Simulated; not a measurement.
# Single-point calculation of TaN

- system: TaN (2 atoms in the cell)
- method: DFT PBEsol, scalar-relativistic, plane waves, PAW, no spin polarisation

The structure derives from an entry of the Crystallography Open Database. It belongs to a series of runs on one base structure; here: bulk in the cell of the (1 1 1) plane.

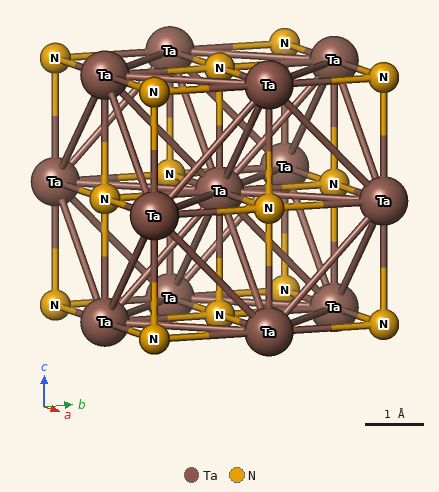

The input geometry (ball-and-stick view of the cell 4 times as large as that of the calculation, set on its symmetry axes, seen slightly off an axis). An atom can appear more than once, as a periodic image. Near neighbours in the periodic cell (some may lie outside the picture): Ta has 6 N at 2.19 Å and 12 Ta at 3.09 Å; N has 6 Ta at 2.19 Å.

### Key numbers

| quantity | value |
| --- | --- |
| outcome | converged |
| space group (tolerance 0.01 Å) | Fm-3m (225) |
| electrons treated | 18 |
| free energy | −10187.0613 eV |
| Fermi energy | 21.862 eV |
| gap on the k-point mesh | none (metallic) |
| pressure | −0.03 GPa |
| largest force (length of the vector) | under 0.001 eV/Å |
| hardware | 2 threads of Arm Neoverse N1, 24 GiB of memory available, shared host |
| wall time | 10 s (CPU time 20 s) |
| peak memory | 0.45 GiB |

The program warns: the k-point mesh lowers the symmetry that the run can use. Spin–orbit coupling is left out, which matters for Ta.

### Input file
```yaml
crystal:
  lattice:
    - [3.0940796522, 0.0, 0.0]
    - [-1.5470398261, 2.6795515801, 0.0]
    - [1.5470398261, 0.89318386, 2.5263054571]
  atoms:
    - { symbol: Ta, position: [0.0, 0.5, 0.5] }
    - { symbol: "N", position: [0.0, 0.0, 0.0] }
basis:
  ecutwfc: 420
kpoints:
  mp_grid: { grid: [12, 12, 14] }
hamiltonian:
  xc: pbesol
scf:
  occupations: { method: gaussian, width: 0.1 }
output:
  forces: true
  stress: true
  eigenvalues: true
```

Launched with:
```bash
dft run input.yaml --threads 2 --pin off --max-ram 5120MiB --backend cpu --events-out ev --progress --plain --runs-dir out
```

### Output
```
Warning: crystal.symmetry: narrowed to the stabiliser of the k-point mesh — unitary ops 48 → 4; excluded 44 operations that carry a point of the 12×12×14 mesh (shift [0, 0, 0]) off the mesh (the run samples exactly the mesh kpoints.mp_grid names, as under crystal.symmetry.detect: false, and its converged state has the mesh's symmetry, not the crystal's; ε∞, the Born charges and the force constants of a linear response (`dielectric:` by the response, `phonons.method: dfpt`) are averaged over those of the crystal's operations that the state keeps within a tolerance, where `mesh_tensors`, `unaveraged_element` or `gamma_mean_max_change_ev_ang2` stands beside them; a row that `dielectric.field_direction` solves alone is averaged likewise, with nothing beside; a Γ-centred mesh of equal divisions is mapped onto itself by every operation and keeps the whole group, as does a half-shifted one under kpoints.further_shifts: images)
Engine: dft, aarch64-unknown-linux-gnu
Pseudopotentials: kind: paw
Pseudopotential: Ta, paw, valence charge 13, recommended cutoff 420 eV (normal), Ta.paw
Pseudopotential: N, paw, valence charge 5, recommended cutoff 420 eV (normal), N.paw
Functional definition: PBEsol
  exchange = pbesol_x
  correlation = pbesol_c
Crystal: 2 atoms, lattice volume = 20.945 Å³
Basis set: ecut = 420 eV, 411 PW (Γ), exchange–correlation on 48×48×48 points (8 copies of the dense FFT grid, shifted against one another)
Bands: 13, of which v1, the nominal top of the filled ones, is band 9 counted from 1 (8 counted from 0)
Symmetry: 4 space group operations
k-points: 554 of 2016
Non-local potential: Ta, projectors of the file, l = 0: 3, l = 1: 2, l = 2: 2, l = 3: 1
Non-local potential: N, projectors of the file, l = 0: 2, l = 1: 2, l = 2: 1
PAW form: soft (Blöchl's): semilocal exchange-correlation on the pseudo side does not see the compensation charge
PAW frozen core: Ta, regenerated for the run's functional, and the local potential with it (the file was generated under x = pbe(κ = 0.804, μ = 0.2195149727645171), c = pbe(β = 0.06672455060314922))
PAW frozen core: N, regenerated for the run's functional, and the local potential with it (the file was generated under x = pbe(κ = 0.804, μ = 0.2195149727645171), c = pbe(β = 0.06672455060314922))
PAW one-centre angular grid: Ta, 590 points (default); XC on 64 Gauss nodes
PAW one-centre angular grid: N, 110 points (default); XC on 64 Gauss nodes
Initial density: superposition of atomic densities (neutral atoms: chi_scale 0, normalization atom), corrected by the library's trained network
Initial wavefunctions: pseudopotential atomic-orbital guess
Functional: x = pbesol(κ = 0.804, μ = 0.12345679012345678), c = pbesol(β = 0.046)
SCF iter   1: F=—  HF=-10187.072943 eV  |F-HF|=—  |Δ(HF+E_count)|=         —  Δρ=1.46e-2  dr2=4.59e-2  ethr=1.77e-3  ⟨swp⟩=5.6  Hψ=85353  notcnv=0  defer=341
automatic band count: the SCF goes on with 17 bands, as 13 were too few: the levels above may hold too much charge
preconditioner: auto → none  [metal: Δε(μ)=0.002 eV  Ē_g=15.650 eV  σ=0.100 eV  W_gap=0.01  n_scr=8 (ndim 8)  ℏωp=25.7 eV  f_vac=0.000  D(μ)=0.78/eV (n_scr^D=8)  sad-step TF]
SCF iter   2: F=—  HF=-10187.066568 eV  |F-HF|=—  |Δ(HF+E_count)|=   6.37e-3  Δρ=9.55e-3  dr2=2.15e-2  ethr=2.55e-4  ⟨swp⟩=1.0  Hψ=13850  notcnv=0  defer=346
SCF iter   3: F=—  HF=-10187.061359 eV  |F-HF|=—  |Δ(HF+E_count)|=   5.21e-3  Δρ=9.15e-4  dr2=1.25e-4  ethr=1.19e-4  ⟨swp⟩=2.1  Hψ=10092  notcnv=0  defer=348
SCF iter   4: F=—  HF=-10187.061292 eV  |F-HF|=—  |Δ(HF+E_count)|=   6.77e-5  Δρ=1.19e-4  dr2=3.68e-6  ethr=6.92e-7  ⟨swp⟩=2.5  Hψ=13124  notcnv=0  defer=348
SCF iter   5: F=—  HF=-10187.061290 eV  |F-HF|=—  |Δ(HF+E_count)|=   1.27e-6  Δρ=1.43e-5  dr2=1.65e-8  ethr=2.05e-8  ⟨swp⟩=2.8  Hψ=12433  notcnv=0  defer=348
SCF iter   6: F=-10187.061290 eV  HF=-10187.061290 eV  |F-HF|=2.51e-10  |Δ(HF+E_count)|=   3.74e-9  Δρ=1.90e-6  dr2=1.30e-10  ethr=9.17e-11  ⟨swp⟩=6.0  Hψ=40838  notcnv=0
SCF 1 converged in 6 iterations: F = -10187.061290 eV  dr2 = 1.30e-10
  greatest PAW one-centre occupation: 1.000 electrons in one spin orbital (limit 2), on the Ta atom at site 0 (counted from 0), in its partial waves of l = 0
```

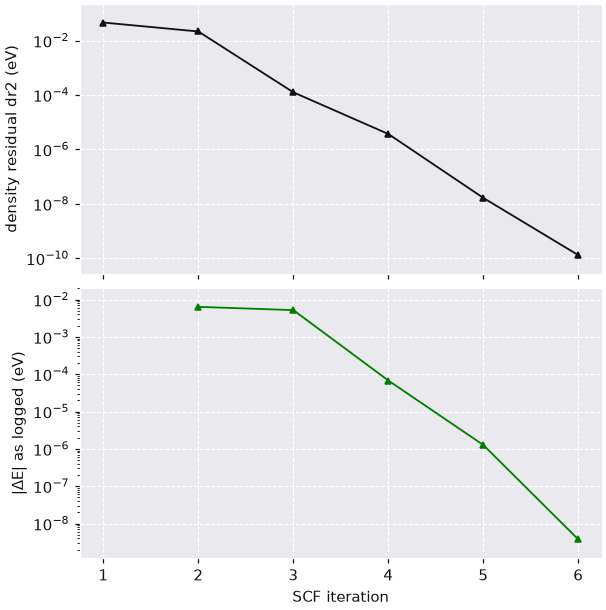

Convergence of the self-consistent field: density residual dr2 and size of the energy change against the SCF iteration. The residual falls at every step.

```
SCF converged after 6 iterations
Free energy (F): -10187.061290 eV
Harris-Foulkes:  -10187.061290 eV  (|F-HF|=2.51e-10)
Internal energy: -10187.057262 eV  (E = F + TS)
E sigma→0 (E₀):  -10187.059276 eV
Entropy (-TS):   -0.004028 eV (-2.014 meV/atom)
Fermi energy:    21.861808 eV
--- Per-component energies (eV) ---
  E_band       = -40.871654
  E_kinetic    = 501.625178
  E_local      = -574.544088  (includes V_loc(G=0)·N_el)
  E_nonlocal   = 62.963804
  E_hartree    = 193.318138
  E_xc         = -278.426327
  E_vxc        = -282.381532  (∫ρ·V_xc dr)
  E_paw        = -8395.602151  (= ΣΔE_a)
  E_vpaw       = -135.171527  (= ΣTr[D̂ρ^β])
  E_aug_tail   = 0.000239  (compensation charges beyond the density's cutoff)
  E_ewald      = -1696.633800
  E_core_change = 0.241745  (= ΣΔE_core)
  E_smearing   = -0.004028  (= −TS)
  E_closure    = 0.000000  (closes the sum)
  Σ components = -10187.061290   (vs F -10187.061290, Δ=0.00e0)
--- Forces (eV/Å), atoms counted from 1 ---
  atom   1  Ta     0.00000000     0.00000000     0.00000000
  atom   2  N      0.00000000     0.00000000     0.00000000
  max |Σ_I F_I| component: 6.51e-30 eV/Å
--- Stress (GPa, compression-positive) ---
        0.267937       0.081386       0.258907
        0.081386       0.173961       0.149480
        0.258907       0.149480      -0.516962
  P = ⅓ Tr σ = -0.0250 GPa (-0.250 kbar)
--- Band table (eV; the first three rows and the last of 554) ---
  k-point 0: bands = ["-47.4916", "-13.7378", "-13.7370", "-13.7347", "2.9743", "18.0443", "18.0458", "18.0463", "19.7238", "19.7248", "19.7260", "21.9321", "21.9333", "23.5392", "31.0247", "46.2815", "46.2820"]
  k-point 1: bands = ["-47.4886", "-13.7868", "-13.7415", "-13.7391", "3.1021", "17.3915", "17.6000", "17.6009", "19.9307", "19.9310", "20.0124", "22.4493", "22.4505", "23.9133", "31.4128", "44.3797", "45.3013"]
  k-point 2: bands = ["-47.4801", "-13.9220", "-13.7537", "-13.7513", "3.4671", "16.1412", "16.7431", "16.7439", "20.4010", "20.4010", "20.4048", "23.6506", "23.6517", "24.8289", "32.4631", "41.7943", "43.2579"]
  k-point 553: bands = ["-47.4302", "-14.6527", "-13.8245", "-13.8214", "6.1191", "11.3685", "14.1859", "14.1862", "23.8473", "23.8478", "23.9383", "25.7017", "29.6042", "29.6054", "33.7427", "33.9406", "33.9412"]
```

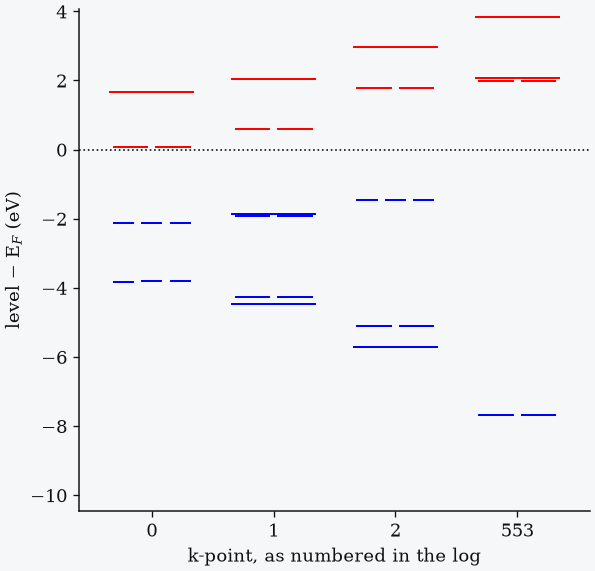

Kohn–Sham levels near the Fermi level (dotted) at the few k-points that the log prints; levels within 0.02 eV of each other stand side by side. The system is metallic on the full mesh.
